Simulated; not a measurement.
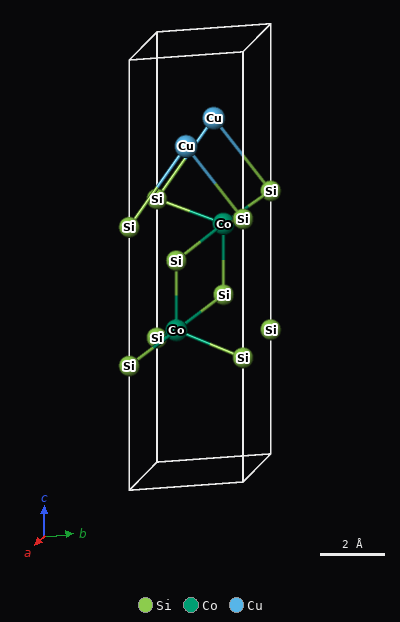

*The structure (ball-and-stick view of the cell of the calculation, with the vacuum cut short, seen slightly off an axis). An atom can appear more than once, as a periodic image.*

## Co2CuSi4: single-point calculation

- system: Co2CuSi4 (slab, 7 atoms in the cell)
- method: DFT PBE+D3(BJ), scalar-relativistic, plane waves, PAW, PAW set soft_1, no spin polarisation

The structure derives from an entry of the Crystallography Open Database. Figures and captions count atoms from 1; the log counts them from 0 in places.

The input:
```yaml
crystal:
  lattice:
    - [3.7509472838, 0.0, 0.0]
    - [-1.8754736419, 3.2484156361, 0.0]
    - [0.0, 0.0, 21.8234027988]
  atoms:
    - { symbol: Si, position: [0.0, 0.0, 0.1832894731] }
    - { symbol: Co, position: [0.6666666667, 0.3333333333, 0.2183737776] }
    - { symbol: Si, position: [0.3333333333, 0.6666666667, 0.253458082] }
    - { symbol: Si, position: [0.6666666667, 0.3333333333, 0.3223942812] }
    - { symbol: Co, position: [0.3333333333, 0.6666666667, 0.3594700284] }
    - { symbol: Si, position: [0.0, 0.0, 0.390562502] }
    - { symbol: Cu, position: [0.0, 0.5, 0.5051184227] }
basis:
  ecutwfc: 420
kpoints:
  mp_grid: { grid: [9, 9, 1] }
hamiltonian:
  xc: pbe
  pseudopotentials: { kind: paw, paw: { folder: soft_1 } }
  dispersion: d3bj
scf:
  occupations: { method: gaussian, width: 0.1 }
output:
  forces: true
  eigenvalues: true
efield:
  axis: 3
  dipole_correction: true
  ramp_width: 0.04
```

Run on 1 thread of Arm Neoverse V2, 24 GiB of memory available, shared host.

Run as:
```bash
dft run input.yaml --threads 1 --pin off --max-ram 3072MiB --backend cpu --events-out ev --progress --plain --runs-dir out
```

Log:
```
Engine: dft, aarch64-unknown-linux-gnu
Pseudopotentials: kind: paw
Pseudopotential: Si, paw, valence charge 4, recommended cutoff 420 eV (normal), [file]
Pseudopotential: Co, paw, valence charge 17, recommended cutoff 420 eV (normal), [file]
Pseudopotential: Cu, paw, valence charge 19, recommended cutoff 420 eV (normal), [file]
Functional definition: PBE
  parameter kappa = 0.804
  parameter beta = 0.06672455060314922
  exchange = pbe_x(kappa = kappa, mu = beta*pi^2/3)
  correlation = pbe_c(beta = beta)
Crystal: 7 atoms, lattice volume = 265.910 Å³
Basis set: ecut = 420 eV, 5221 PW (Γ), exchange–correlation on 54×54×300 points (8 copies of the dense FFT grid, shifted against one another)
Bands: 42, of which v1, the nominal top of the filled ones, is band 35 counted from 1 (34 counted from 0)
Symmetry: 2 space group operations
Space group: Cm (ITA 8), of the structure as read, at distance tolerance 6.4e-5 Å
k-points: 25 of 81 (time reversal used)
Non-local potential: Si, projectors of the file, l = 0: 2, l = 1: 2, l = 2: 1
Non-local potential: Co, projectors of the file, l = 0: 3, l = 1: 2, l = 2: 3, l = 3: 1
Non-local potential: Cu, projectors of the file, l = 0: 3, l = 1: 2, l = 2: 3, l = 3: 1
PAW form: soft (Blöchl's): semilocal exchange-correlation on the pseudo side does not see the compensation charge
PAW one-centre angular grid: Si, 110 points (default); XC on 64 Gauss nodes
PAW one-centre angular grid: Co, 590 points (default); XC on 64 Gauss nodes
PAW one-centre angular grid: Cu, 590 points (default); XC on 64 Gauss nodes
Initial density: superposition of atomic densities (neutral atoms: chi_scale 0, normalization atom)
Initial wavefunctions: pseudopotential atomic-orbital guess
Functional: x = pbe(κ = 0.804, μ = 0.2195149727645171), c = pbe(β = 0.06672455060314922)
SCF iter   1: F=—  HF=-19436.831828 eV  |F-HF|=—  |Δ(HF+E_count)|=         —  Δρ=4.21e-1  dr2=1.08e3  ethr=3.10e-3  p=-0.000 e·Å  D=-7.43e-7 V/Å  ΔV_dip=0.00 eV  dr2_dipole=3.04e2  V_vac-E_F(+/−)=5.26/5.26 eV  ⟨swp⟩=10.6  Hψ=5709  notcnv=0
efield: sawtooth ramp at fractional position 0.8242 (placed from the atoms, in the widest stretch of the axis that holds none; the zero of the levels goes with the place), width 0.0400; the density the first Hamiltonian is built on has a dipole p = -0.000 e·Å; the dipole correction subtracts the counter field D = -7.43e-7 V/Å, which shifts the + side's vacuum level by +0.00 eV against the − side's; the planar-averaged density in the ramp window peaks in size at 1.1e-5 e/Å³
preconditioner: auto → LDOS  [metal: Δε(μ)=0.003 eV  Ē_g=6.798 eV  σ=0.100 eV  W_gap=0.01  n_scr=56 (ndim 8)  ℏωp=15.3 eV  f_vac=0.529  D(μ)=25.23/eV (n_scr^D=346)  β→1.0]
SCF iter   2: F=—  HF=-19423.280477 eV  |F-HF|=—  |Δ(HF+E_count)|=    1.36e1  Δρ=2.13e-1  dr2=1.12e2  ethr=3.10e-3  p=-0.004 e·Å  D=-2.51e-3 V/Å  ΔV_dip=0.05 eV  dr2_dipole=5.30e0  V_vac-E_F(+/−)=3.57/3.51 eV  ⟨swp⟩=6.7  Hψ=3053  notcnv=0  defer=6
SCF iter   3: F=—  HF=-19422.952990 eV  |F-HF|=—  |Δ(HF+E_count)|=   3.27e-1  Δρ=1.05e-1  dr2=1.78e1  ethr=3.10e-3  p=-0.006 e·Å  D=-4.24e-3 V/Å  ΔV_dip=0.09 eV  dr2_dipole=1.28e-2  V_vac-E_F(+/−)=4.70/4.60 eV  ⟨swp⟩=4.4  Hψ=3066  notcnv=0  defer=41
SCF iter   4: F=—  HF=-19421.307556 eV  |F-HF|=—  |Δ(HF+E_count)|=    1.65e0  Δρ=2.69e-2  dr2=1.31e0  ethr=3.10e-3  p=0.065 e·Å  D=4.45e-2 V/Å  ΔV_dip=-0.97 eV  dr2_dipole=3.35e-2  V_vac-E_F(+/−)=4.47/5.44 eV  ⟨swp⟩=4.0  Hψ=2666  notcnv=0  defer=52
SCF iter   5: F=—  HF=-19421.390931 eV  |F-HF|=—  |Δ(HF+E_count)|=   8.34e-2  Δρ=1.94e-2  dr2=8.67e-1  ethr=1.90e-3  p=0.034 e·Å  D=2.33e-2 V/Å  ΔV_dip=-0.51 eV  dr2_dipole=5.78e-2  V_vac-E_F(+/−)=4.52/5.03 eV  ⟨swp⟩=2.4  Hψ=2190  notcnv=0  defer=50
SCF iter   6: F=—  HF=-19421.649756 eV  |F-HF|=—  |Δ(HF+E_count)|=   2.59e-1  Δρ=5.78e-3  dr2=1.38e-1  ethr=1.26e-3  p=0.033 e·Å  D=2.23e-2 V/Å  ΔV_dip=-0.49 eV  dr2_dipole=2.55e-2  V_vac-E_F(+/−)=4.51/4.99 eV  ⟨swp⟩=2.7  Hψ=1483  notcnv=0  defer=50
SCF iter   7: F=—  HF=-19421.710987 eV  |F-HF|=—  |Δ(HF+E_count)|=   6.12e-2  Δρ=1.80e-3  dr2=2.19e-2  ethr=2.00e-4  p=0.031 e·Å  D=2.13e-2 V/Å  ΔV_dip=-0.46 eV  dr2_dipole=5.96e-3  V_vac-E_F(+/−)=4.50/4.96 eV  ⟨swp⟩=2.3  Hψ=1647  notcnv=0  defer=49
SCF iter   8: F=—  HF=-19421.715368 eV  |F-HF|=—  |Δ(HF+E_count)|=   4.38e-3  Δρ=1.38e-3  dr2=4.17e-3  ethr=3.18e-5  p=0.029 e·Å  D=1.98e-2 V/Å  ΔV_dip=-0.43 eV  dr2_dipole=3.69e-4  V_vac-E_F(+/−)=4.46/4.89 eV  ⟨swp⟩=2.0  Hψ=1421  notcnv=0  defer=49
SCF iter   9: F=—  HF=-19421.715604 eV  |F-HF|=—  |Δ(HF+E_count)|=   2.35e-4  Δρ=8.14e-4  dr2=2.13e-3  ethr=6.05e-6  p=0.031 e·Å  D=2.12e-2 V/Å  ΔV_dip=-0.46 eV  dr2_dipole=5.12e-4  V_vac-E_F(+/−)=4.42/4.88 eV  ⟨swp⟩=2.0  Hψ=1471  notcnv=0  defer=49
SCF iter  10: F=—  HF=-19421.715549 eV  |F-HF|=—  |Δ(HF+E_count)|=   5.43e-5  Δρ=2.01e-4  dr2=3.97e-4  ethr=3.08e-6  p=0.032 e·Å  D=2.18e-2 V/Å  ΔV_dip=-0.48 eV  dr2_dipole=1.86e-4  V_vac-E_F(+/−)=4.41/4.89 eV  ⟨swp⟩=2.0  Hψ=1305  notcnv=0  defer=49
SCF iter  11: F=—  HF=-19421.715583 eV  |F-HF|=—  |Δ(HF+E_count)|=   3.37e-5  Δρ=1.30e-4  dr2=7.45e-5  ethr=5.76e-7  p=0.033 e·Å  D=2.28e-2 V/Å  ΔV_dip=-0.50 eV  dr2_dipole=2.96e-5  V_vac-E_F(+/−)=4.39/4.89 eV  ⟨swp⟩=1.6  Hψ=1188  notcnv=0  defer=49
SCF iter  12: F=—  HF=-19421.715568 eV  |F-HF|=—  |Δ(HF+E_count)|=   1.53e-5  Δρ=1.04e-4  dr2=3.30e-5  ethr=1.08e-7  p=0.034 e·Å  D=2.34e-2 V/Å  ΔV_dip=-0.51 eV  dr2_dipole=1.67e-6  V_vac-E_F(+/−)=4.38/4.89 eV  ⟨swp⟩=2.2  Hψ=1459  notcnv=0  defer=49
SCF iter  13: F=—  HF=-19421.715569 eV  |F-HF|=—  |Δ(HF+E_count)|=   1.43e-6  Δρ=5.73e-5  dr2=7.19e-6  ethr=4.79e-8  p=0.034 e·Å  D=2.35e-2 V/Å  ΔV_dip=-0.51 eV  dr2_dipole=2.12e-7  V_vac-E_F(+/−)=4.38/4.89 eV  ⟨swp⟩=2.0  Hψ=1300  notcnv=0  defer=49
SCF iter  14: F=—  HF=-19421.715569 eV  |F-HF|=—  |Δ(HF+E_count)|=   4.44e-7  Δρ=1.78e-5  dr2=8.14e-7  ethr=1.04e-8  p=0.034 e·Å  D=2.35e-2 V/Å  ΔV_dip=-0.51 eV  dr2_dipole=7.02e-9  V_vac-E_F(+/−)=4.38/4.89 eV  ⟨swp⟩=2.0  Hψ=1260  notcnv=0  defer=49
SCF iter  15: F=—  HF=-19421.715569 eV  |F-HF|=—  |Δ(HF+E_count)|=   3.15e-7  Δρ=6.43e-6  dr2=1.18e-7  ethr=1.18e-9  p=0.035 e·Å  D=2.35e-2 V/Å  ΔV_dip=-0.51 eV  dr2_dipole=4.27e-9  V_vac-E_F(+/−)=4.37/4.89 eV  ⟨swp⟩=2.2  Hψ=1480  notcnv=0  defer=49
SCF iter  16: F=-19421.715569 eV  HF=-19421.715569 eV  |F-HF|=1.16e-7  |Δ(HF+E_count)|=   9.82e-8  Δρ=1.72e-6  dr2=8.46e-9  ethr=1.45e-10  p=0.035 e·Å  D=2.35e-2 V/Å  ΔV_dip=-0.51 eV  dr2_dipole=2.70e-10  V_vac-E_F(+/−)=4.37/4.89 eV  ⟨swp⟩=17.8  Hψ=5620  notcnv=0
SCF 1 converged in 16 iterations: F = -19421.715569 eV  dr2 = 8.46e-9
  greatest PAW one-centre occupation: 1.000 electrons in one spin orbital (limit 2), on the Co atom at site 4 (counted from 0), in its partial waves of l = 1
```

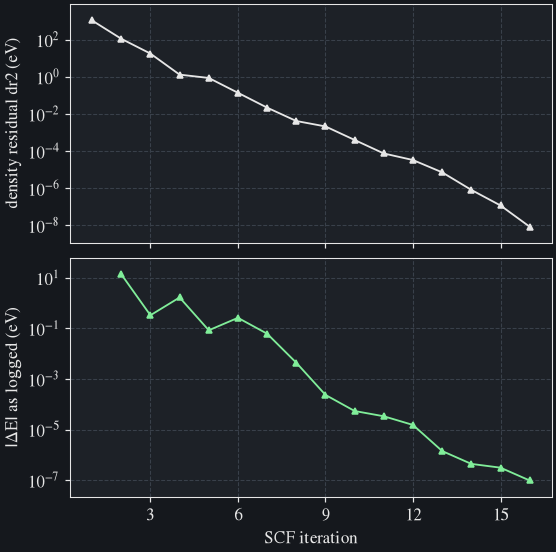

*Convergence of the self-consistent field: density residual dr2 and size of the energy change against the SCF iteration.*

The residual falls at every step.

```
SCF converged after 16 iterations
Free energy (F): -19421.715569 eV
Harris-Foulkes:  -19421.715569 eV  (|F-HF|=1.16e-7)
Internal energy: -19421.696207 eV  (E = F + TS)
E sigma→0 (E₀):  -19421.705888 eV
Entropy (-TS):   -0.019362 eV (-2.766 meV/atom)
Fermi energy:    1.409617 eV
Dipole field:    D = 0.023476 V/Å  (p = 0.034499 e·Å, saw-weighted, corrected)
Work function:   Φ+ = 4.3751 eV   Φ− = 4.8874 eV
Levels:          The Fermi level and band energies are counted from a zero that moves with the ramp; work functions are not
--- Per-component energies (eV) ---
  E_band       = -1757.471444
  E_kinetic    = 1017.893654
  E_local      = -60147.193760  (includes V_loc(G=0)·N_el)
  E_nonlocal   = 1868.613159
  E_hartree    = 28955.828168
  E_xc         = -478.757727
  E_vxc        = -516.763204  (∫ρ·V_xc dr)
  E_paw        = -7022.142336  (= ΣΔE_a)
  E_vpaw       = -1891.538096  (= ΣTr[D̂ρ^β])
  E_aug_tail   = 0.001074  (compensation charges beyond the density's cutoff)
  E_efield     = 0.000405  (sawtooth field / dipole correction)
  E_vefield    = -0.137182  (∫n·V_field dr)
  E_ewald      = 16386.297260
  E_disp       = -2.236104  (pairwise vdW)
  E_smearing   = -0.019362  (= −TS)
  E_closure    = -0.000000  (closes the sum)
  Σ components = -19421.715569   (vs F -19421.715569, Δ=0.00e0)
--- Forces (eV/Å), atoms counted from 1 ---
  atom   1  Si    -0.00174725    -0.00100877     0.46029541
  atom   2  Co    -0.01365040    -0.00788106    -0.43576913
  atom   3  Si     0.00154495     0.00089198     0.04178495
  atom   4  Si    -0.03738410    -0.02158372     0.07565105
  atom   5  Co    -0.09161346    -0.05289306     0.73638000
  atom   6  Si    -0.02705025    -0.01561747     0.14357482
  atom   7  Cu     0.16990077     0.09809226    -1.02192823
  max |Σ_I F_I| component: 1.11e-5 eV/Å
--- Band table (eV; the first three rows and the last of 25) ---
  k-point 0: bands = ["-109.8076", "-93.3496", "-93.2726", "-67.2516", "-67.2373", "-67.1853", "-56.6903", "-56.6794", "-56.6405", "-56.6021", "-56.6016", "-56.5650", "-11.2431", "-9.2386", "-5.9543", "-2.9189", "-2.5161", "-2.5061", "-2.2035", "-2.2007", "-1.6738", "-0.5254", "-0.4854", "-0.4504", "-0.1974", "-0.1784", "-0.0819", "-0.0560", "-0.0060", "0.0523", "0.1579", "0.6111", "2.2994", "2.3045", "3.4366", "3.8177", "4.2080", "4.2216", "4.4274", "5.1522", "5.3522", "5.3671"]
  k-point 1: bands = ["-109.8076", "-93.3496", "-93.2726", "-67.2516", "-67.2373", "-67.1853", "-56.6905", "-56.6795", "-56.6405", "-56.6022", "-56.6018", "-56.5649", "-11.0748", "-9.0708", "-5.8602", "-3.2260", "-2.5701", "-2.4933", "-2.3339", "-2.0899", "-1.5393", "-0.7311", "-0.5920", "-0.3930", "-0.1795", "-0.1420", "-0.0798", "-0.0530", "-0.0260", "0.0359", "0.1111", "0.6545", "1.5856", "1.9290", "3.0018", "3.4985", "3.6163", "3.7800", "4.4455", "5.2174", "5.3218", "5.8551"]
  k-point 2: bands = ["-109.8075", "-93.3496", "-93.2725", "-67.2517", "-67.2373", "-67.1854", "-56.6911", "-56.6798", "-56.6404", "-56.6028", "-56.6021", "-56.5649", "-10.5756", "-8.5782", "-5.6475", "-4.1317", "-3.0834", "-2.4406", "-2.1100", "-1.7894", "-1.5862", "-1.0451", "-0.7442", "-0.3488", "-0.2658", "-0.1220", "-0.0791", "-0.0404", "-0.0031", "0.0318", "0.0632", "0.6498", "1.1062", "1.2505", "1.3783", "2.4856", "3.3139", "3.5529", "4.6297", "5.0816", "5.7444", "5.8995"]
  k-point 24: bands = ["-109.8076", "-93.3495", "-93.2725", "-67.2517", "-67.2373", "-67.1856", "-56.6910", "-56.6815", "-56.6404", "-56.6043", "-56.6023", "-56.5647", "-8.1636", "-7.6933", "-6.3994", "-5.6949", "-4.1159", "-2.8401", "-2.6873", "-1.6222", "-1.1749", "-0.8825", "-0.7417", "-0.5929", "-0.3759", "-0.2775", "-0.2274", "-0.1418", "-0.0168", "0.0557", "0.1018", "0.1127", "0.3966", "0.4883", "1.0401", "1.8198", "2.6769", "3.3067", "3.5958", "4.3942", "5.3383", "5.8126"]
```

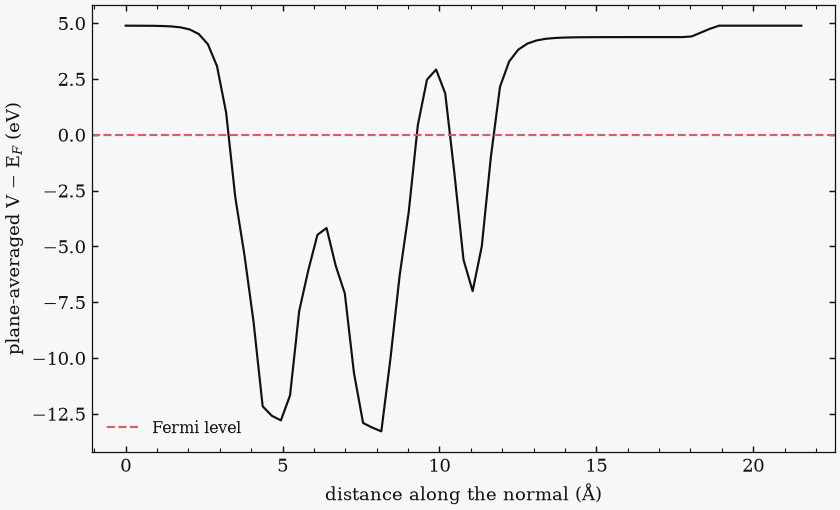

*Plane average of the electrostatic potential energy of an electron across the cell, from the Fermi level.*

The vacuum level lies 4.38 eV above the Fermi level on the upper side and 4.89 eV on the lower.

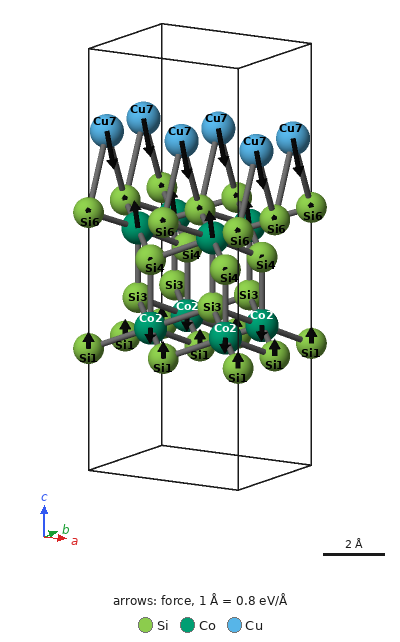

*Forces on the atoms as black arrows (ball-and-stick view of the 2 × 2 repeat of the cell, with the vacuum cut short, seen slightly off an axis; atoms are numbered from 1 in the order of the input); the smallest are left out.*

The largest act on Cu7 (1.04 eV/Å); Co5 (0.74 eV/Å); Si1 (0.46 eV/Å); Co2 (0.44 eV/Å). The geometry is not a stationary point of this energy.

Results in brief:

- outcome: converged
- electrons treated: 69
- free energy: −19421.7156 eV
- work function, top face: 4.38 eV
- work function, bottom face: 4.89 eV
- Fermi energy: 1.410 eV
- gap on the k-point mesh: none (metallic)
- work function (upper face): 4.38 eV
- largest force (length of the vector): 1.041 eV/Å
- wall time: 34 s
- peak memory: 0.54 GiB

Remarks:

The run has no spin polarisation, so a magnetic state may lie lower.
